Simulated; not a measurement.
# Cd_i (6-fold void) (+2) in a 72-atom cell of CdS (P6_3mc), part 2 of 2

How does the lattice of CdS (P6_3mc) respond to Cd_i (6-fold void) at charge +2, and which states lie at the filling edge? The model is a cell of 72 host atoms with 1 Cd put in.

Plane-wave PAW DFT, r2SCAN; relaxation and single points of a defect supercell at fixed charge in a uniform background.

So far: Starting point; Relaxing the atoms, r2SCAN.

**3. Single point on the relaxed structure**

Level of this step: plane-wave PAW DFT, r2SCAN; single point of a charged defect supercell on the structure relaxed with r2SCAN; PAW set soft_1.

Defect states can disperse in a cell of this size, so the energy is taken again at a 2×2×2 shifted mesh, on the relaxed structure. This run also reports how far each state near the gap is spread.

The sampling is now a 2×2×2 shifted mesh.

qp2.point/input.yaml

```yaml
crystal:
  checkpoint: "../qp2.relax.run"
  host: checkpoint
total_charge: 2
basis:
  ecutwfc: 500
  xc_grid: 2
hamiltonian:
  xc: r2scan
  pseudopotentials: { kind: paw, paw: { folder: soft_1 } }
kpoints:
  mp_grid: { grid: [2, 2, 2], shift: [0.5, 0.5, 0.5] }
scf:
  occupations: { method: fermi_dirac, width: 0.01 }
  max_iter: 60
output:
  forces: true
  eigenvalues: true
  charged_corrections:
    epsilon: [6.29, 6.29, 6.38]
    static_epsilon: [9.82, 9.82, 10.49]
    defect_position: [0.278919, 0.721081, 0.09425]
  eigenstates: { localisation: true }
  populations: true
  band_densities: [{ bands: [v1, v1] }, { bands: [c1, c1] }]
  write_density: true
  write_potential: true
  volumetric_format: npy
checkpoint:
  read: "../qp2.relax.run"
  write: "../qp2.point.run"
  compress: false
  write_wavefunctions: false
  write_every: 100000
```

On the command line:

```
dft run input.yaml --threads 32 --pin off --max-ram 56524MiB --backend cuda --events-out ev --progress --plain --runs-dir out --max-vram 78GiB
```

Numbers of over 12 decimals in the logs are rounded to 6 here.

Log:

```text
[...]
crystal.checkpoint: the structure is that of <dir>, a `relax` run, at its step 12: its result, under r2scan at a charge of 2 e; 73 atoms read, 0 with a starting moment; crystal.structure_sha256 for this input is
[...]
Crystal: 73 atoms, lattice volume = 1829.073 Å³
Basis set: ecut = 500 eV, 46549 PW (Γ), exchange–correlation on 192×192×200 points (8 copies of the dense FFT grid, shifted against one another)
Bands: 573, of which v1, the nominal top of the filled ones, is band 477 counted from 1 (476 counted from 0)
Symmetry: 1 space group operations
[...]
k-points: 4 of 8 (time reversal used)
[...]
SCF iter   6: F=-338606.996528 eV  HF=-338606.996528 eV  |F-HF|=1.86e-8  |Δ(HF+E_count)|=   9.09e-8  Δρ=2.09e-6  dr2=9.93e-8  dr2_τ=6.75e-9  ethr=1.05e-11  ⟨swp⟩=13.8  Hψ=21594  notcnv=0
SCF 1 converged in 6 iterations: F = -338606.996528 eV  dr2 = 9.93e-8
[...]
SCF converged after 6 iterations
Free energy (F): -338606.996528 eV
[...]
Internal energy: -338606.996528 eV  (E = F + TS)
E sigma→0 (E₀):  -338606.996528 eV
Fermi energy:    7.463389 eV
[...]
--- Löwdin populations: 73 sites ---
  site symbol       q [e]
     0     Cd     18.6948
     1     Cd     18.6954
  [... 7 atoms left out ...]
     9     Cd     18.7171
  [... 1 atom left out ...]
    11      S      7.1133
  [... 2 atoms left out ...]
    14      S      7.1044
  [... 1 atom left out ...]
    16     Cd     18.7084
  [... 5 atoms left out ...]
    22      S      7.1038
  [... 12 atoms left out ...]
    35      S      7.1132
  [... 5 atoms left out ...]
    41     Cd     18.7171
  [... 1 atom left out ...]
    43      S      7.1134
  [... 2 atoms left out ...]
    46      S      7.1044
  [... 25 atoms left out ...]
    72     Cd     18.7369
  spilling = 0.006940 (of n_electrons = 954.000000)
--- Band densities, each state counted as filled ---
  window                                       electrons  max residual (eV)  cut levels
  bands: [v1, v1]                               2.000000             1.7e-9           0
  bands: [c1, c1]                               2.000000             1.7e-4           0
```

The job ended after 8.2 s (1 × NVIDIA GB200 with 32 threads of Arm Neoverse V2, shared host; peak memory 4.2 GiB).

In the SCF lines HF is the Harris–Foulkes energy and dr2 the Hartree energy of the density residual, in eV; the loop may stop once dr2 is under the threshold and the program's other checks hold. Hψ counts applications of the Hamiltonian.

Under r2SCAN at a 2×2×2 shifted mesh the largest force component on this structure is 0.03 eV/Å.

From eigenstates.tsv, first k-point; energies on the run's zero. The participation number counts the atoms that a state is spread over, of 73; bands count from 0.

```
spin  band  energy (eV)  occupation  participation  largest share on  share
both   471        6.067        2.00           47.1               S52   0.04
both   472        6.123        2.00           41.6               S40   0.05
both   473        6.139        2.00           41.7               S32   0.05
both   474        6.155        2.00           43.1               S24   0.04
both   475        6.288        2.00           44.0               S55   0.04
both   476        6.349        2.00           39.1               S56   0.05
both   477        8.761        0.00           11.3              Cd73   0.26
both   478        9.336        0.00           53.9              Cd73   0.07
both   479        9.725        0.00           50.3              Cd42   0.04
both   480        9.796        0.00           55.7              Cd34   0.06
both   481        9.995        0.00           57.8              Cd10   0.04
```

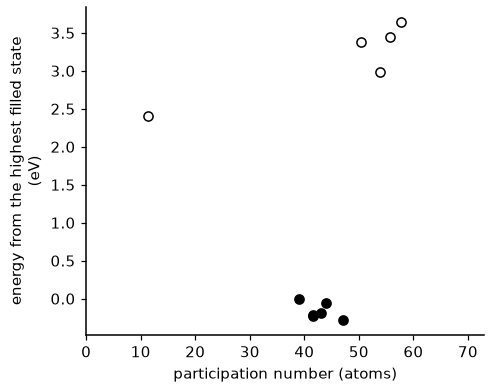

States next to the filling edge at the first k-point: energy against spread. Filled marks are occupied, open marks empty.

Under r2SCAN at the first k-point of a 2×2×2 shifted mesh, the highest filled state is spread over 39 of 73 atoms, and the lowest empty one, 2.41 eV above it, is spread over 11 of 73 atoms.

Valence electrons by atom (Löwdin), nearest atoms first, with the excess over far atoms of the same element, which can also hold differences between inequivalent host sites (the log counts sites from 0):

```
atom  distance from the centre (Å)  electrons  excess
Cd73                          1.18     18.737   0.043
 S12                          2.35      7.113   0.016
 S44                          2.36      7.113   0.016
 S23                          2.36      7.104   0.006
Cd17                          2.62     18.708   0.014
Cd10                          2.70     18.717   0.023
Cd42                          2.70     18.717   0.023
 S15                          3.67      7.104   0.007
```

From the caveats of place-levels on the r2SCAN run of this state at a 2×2×2 shifted mesh, each cut to its opening words:

- charge +2: it parts from the run at its places by a charge that spreads by about 2.8 Å along one vector (1.9 Å or more is wide), by its potential at epsilon [6.29, 6.29, [...]
- charge +2: its displacements don't fall off away from the defect: farther atoms stand 0.05 Å off the host's places

**4. Results**

```json
{
  "charge": "+2",
  "total moment": "none, the run has no spin polarisation",
  "energy gained in the first finished relaxation of this state as set up": "3.40 eV, from the start as set up",
  "largest displacement from the places given at the start": "1.18 Å",
  "neighbours of Cd73": "S 2.65, S 2.66, S 2.66, Cd 2.98, Cd 3.00, Cd 3.00, S 3.04, S 3.04 Å",
  "highest filled state at the first k-point": "spread over 39 of 73 atoms",
  "lowest empty state at the first k-point": "2.41 eV above it, spread over 11 of 73 atoms"
}
```

What this shows: At charge +2 the cell relaxes by 3.40 eV from its start (a figure that depends in part on that start) in its first finished relaxation; after the last one (r2SCAN) atoms stand up to 1.18 Å from the places given at the start; at the first k-point the highest filled state is spread over 39 of 73 atoms and the lowest empty one lies 2.41 eV above it. place-levels (r2SCAN) holds charge +2 at 0 μB, and puts (+2/+1) at 1.47 eV above the valence top, with a gap of 1.63 eV. The energy fell by 3.401 eV from the randomly displaced start; against the sites as typed, Cd73 ends farthest off, by 1.18 Å, once the mean shift is taken out. Cd73 ends 1.18 Å from where it was put, so the defect's name tells the start alone. Against a neutral run at the same places, place-levels reads the difference in charge as wide (2.84 Å where it is widest against the cell, wide from 1.87 Å); the carrier so read can be that of either run. Keep in mind: r2SCAN makes the gap too small and tends to spread out bound carriers; spin–orbit coupling, which can matter with heavy atoms, is left out.

[Logs are printed without paths, hosts, clocks, repeated set-up lines and the standing remarks that a program may print on its own settings, such as how far it seeks lower states.]

[Hosts, paths, dates, database ids (printed as entryN), source tags and the programs' standing remarks are cut or masked in the printed files.]

[A defect's name tells the site on which it was built; relaxed atoms can leave that site.]

[For some hosts the program warned that the k-mesh of the response run may be too coarse for force constants and the static dielectric constant; such warnings are not shown here.]
